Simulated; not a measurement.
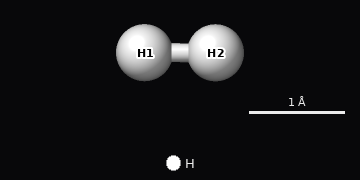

**Figure 1.** The starting structure (ball-and-stick view, seen at an oblique angle; atoms are numbered from 1 in the order of the input).

# Run report: H$_{2}$, geometry relaxation

- system: H$_{2}$
- method: RKS PBE0-D4/def2-TZVP

Figures and captions count atoms from 1; the log counts them from 0 in places.

Input
```yaml
crystal:
  periodic: [false, false, false]
  atoms:
    - {symbol: H, position_ang: [-0.569348, 2.794057, 1.448617]}
    - {symbol: H, position_ang: [-0.304514, 2.167569, 1.140217]}
basis:
  gaussian: {orbitals: def2-TZVP}
hamiltonian: {xc: pbe0, dispersion: d4}
relax: {f_tol: 0.005, max_steps: 200}
```

Launched with:
```bash
dft run in.yaml --threads 8 --pin off --events-out ev --progress --plain --max-ram 19148MiB
```

What the program printed
```
Functional definition: PBE0
  name "PBE0"
  cite "Adamo & Barone, J. Chem. Phys. 110, 6158 (1999) doi:10.1063/1.478522"
  cite "Perdew, Burke & Ernzerhof, Phys. Rev. Lett. 77, 3865 (1996) doi:10.1103/PhysRevLett.77.3865"
  parent pbe
  parameter a = 0.25
  parameter kappa = 0.804
  parameter beta = 0.06672455060314922
  exchange = (1 - a)*pbe_x(kappa = kappa, mu = beta*pi^2/3) + a*exact_x
  correlation = pbe_c(beta = beta)
88 factors; their error is unknown
mean field evaluation 1: about -31.7045 eV, gradient 5.0e0 eV
mean field evaluation 2: about -31.7888 eV, gradient 7.4e-1 eV
mean field evaluation 4: about -31.7886 eV, gradient 6.0e-2 eV
mean field evaluation 8: about -31.7886 eV, gradient 1.7e-5 eV
mean field -31.78864370 eV, -1.1682111088 hartree, gradient 1.7e-5 eV, S^2 0.000000; 0 other end points of the search recorded, 0 dependent functions left out
the calculation of the forces begins
reference -31.78865956 eV, -1.1682116919 hartree; 1, 1 occupied and 11, 11 virtual orbitals, 88 factors
relax step   1: F+E_penalty+E_count = -31.79025047 eV  Δ(F+E_penalty+E_count) = +0.000e0 eV  max|allowed force component| = 2.115e-2 eV/Å  Δτ_max = 0.0000 Å  (15 SCF iters, accepted)
these checks for a lower state are left out or cut short: starts, cluster_reference, orbital_swaps, neighbouring_geometries, increment
88 factors; their error is unknown
mean field -31.78865275 eV, -1.1682114413 hartree, gradient 4.9e-5 eV, S^2 0.000000; 0 other end points of the search recorded, 0 dependent functions left out
the calculation of the forces begins
reference -31.78866861 eV, -1.1682120243 hartree; 1, 1 occupied and 11, 11 virtual orbitals, 88 factors
relax step   2: F+E_penalty+E_count = -31.79025929 eV  Δ(F+E_penalty+E_count) = -8.822e-6 eV  max|allowed force component| = 5.349e-4 eV/Å  Δτ_max = 0.0003 Å  (12 SCF iters, accepted)
88 factors; their error is unknown
mean field evaluation 16: about -31.7887 eV, gradient 4.9e-5 eV
mean field -31.78865275 eV, -1.1682114413 hartree, gradient 4.9e-5 eV, S^2 0.000000; 1 other end points of the search recorded, 0 dependent functions left out
the calculation of the forces begins
reference -31.78866861 eV, -1.1682120243 hartree; 1, 1 occupied and 11, 11 virtual orbitals, 88 factors
Total energy: -31.79027516 eV, -1.1682710637 hartree
Atom 0 at    -0.569227     2.793771     1.448476 Å, force     0.000226    -0.000535    -0.000263 eV/Å
Atom 1 at    -0.304635     2.167855     1.140358 Å, force    -0.000226     0.000535     0.000263 eV/Å
Dipole moment:    -0.000000     0.000000     0.000000 e Å
```

Trajectory as extended XYZ (Å, eV, eV/Å), 2 frames, from step=1 to step=2
```
2
Properties=species:S:1:pos:R:3:forces:R:3 step=1 energy=-31.79025
H    -0.5693    2.7941    1.4486    0.0089  -0.0212  -0.0104
H    -0.3045    2.1676    1.1402   -0.0089   0.0212   0.0104
2
Properties=species:S:1:pos:R:3:forces:R:3 step=2 energy=-31.79026
H    -0.5692    2.7938    1.4485    0.0002  -0.0005  -0.0003
H    -0.3046    2.1679    1.1404   -0.0002   0.0005   0.0003
```

Summary

| quantity | value |
| --- | --- |
| outcome | converged |
| total energy | −31.7903 eV |
| mean-field energy | −31.7887 eV |
| dispersion energy | −0.0016 eV |
| SCF solution under orbital rotations | stable |
| largest force (length of the vector) at the end | 0.001 eV/Å |
| dipole moment | 0.00 D |
| hardware | 8 threads of Arm Neoverse V1, 23 GiB of memory available, shared host |
| peak memory | 0.6 GiB |

Run time: the PBE0-D4/def2-TZVP relaxation behind this (2 atoms in its input) took 0.15 s of wall time on 8 threads of Arm Neoverse V1. The machine was shared, and the program was a development build.
